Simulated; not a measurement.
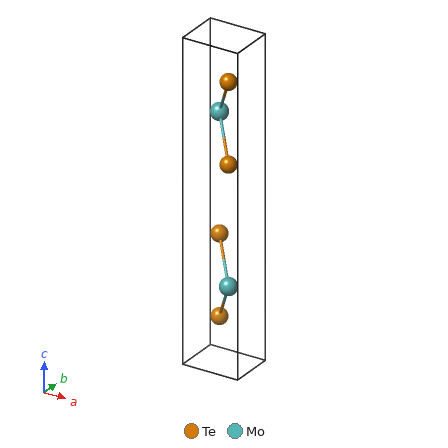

System: Te₂Mo, space group P6_3/mmc (No. 194). The picture shows the cell.

Starting cell:
```yaml
crystal:
  lattice:
    - [3.54213, 0.00000, 0.00000]
    - [-1.77107, 3.06758, 0.00000]
    - [0.00000, 0.00000, 14.17628]
  atoms:
    - { symbol: Te, position: [0.33333, 0.66667, 0.12340] }
    - { symbol: Te, position: [0.66667, 0.33333, 0.62342] }
    - { symbol: Te, position: [0.66667, 0.33333, 0.87660] }
    - { symbol: Te, position: [0.33333, 0.66667, 0.37658] }
    - { symbol: Mo, position: [0.33333, 0.66667, 0.75001] }
    - { symbol: Mo, position: [0.66667, 0.33333, 0.24999] }
```

Calculation: Born effective charges by linear response at the zone centre, in units of the proton charge, Cartesian axes of the given cell; DFT, r2SCAN, plane waves, PAW. Level: r2SCAN, no spin polarisation.

```
            setting   value
periodic directions       3
         potentials     PAW
        wave cutoff  500 eV
             k mesh   9×9×2
```

Describe the result: the mean Born effective charge of each atom. The cases: Te 1; Te 2; Te 3; Te 4; Mo 1; Mo 2.

Mo 1 and Mo 2 share the largest size, 2.55 e, and the charges add up to 0.00 e. Mo 1 and Mo 2 are equally anisotropic; for Mo 1: its diagonal components run from −3.12 to −1.40 e.

```tsv
atom	mean Born effective charge (e)	Born charge xx (e)	Born charge zz (e)
Te 1	1.27	1.558	0.700
Te 2	1.27	1.560	0.704
Te 3	1.27	1.558	0.700
Te 4	1.27	1.560	0.704
Mo 1	-2.55	-3.118	-1.404
Mo 2	-2.55	-3.118	-1.404
```

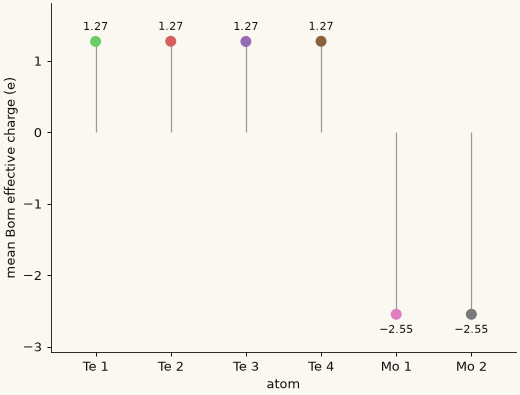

Run time: the run behind this (6 atoms in its input) took 2.8 min (wall time) on 4 threads of Intel Xeon 6975P-C (Granite Rapids), with a peak memory of 3.2 GiB. Launch command: `dft run input.yaml --threads 4 --pin off --max-ram 5529MiB --backend cpu --events-out ev --progress --plain --runs-dir out`. The host was shared with other jobs. The program was a development build.
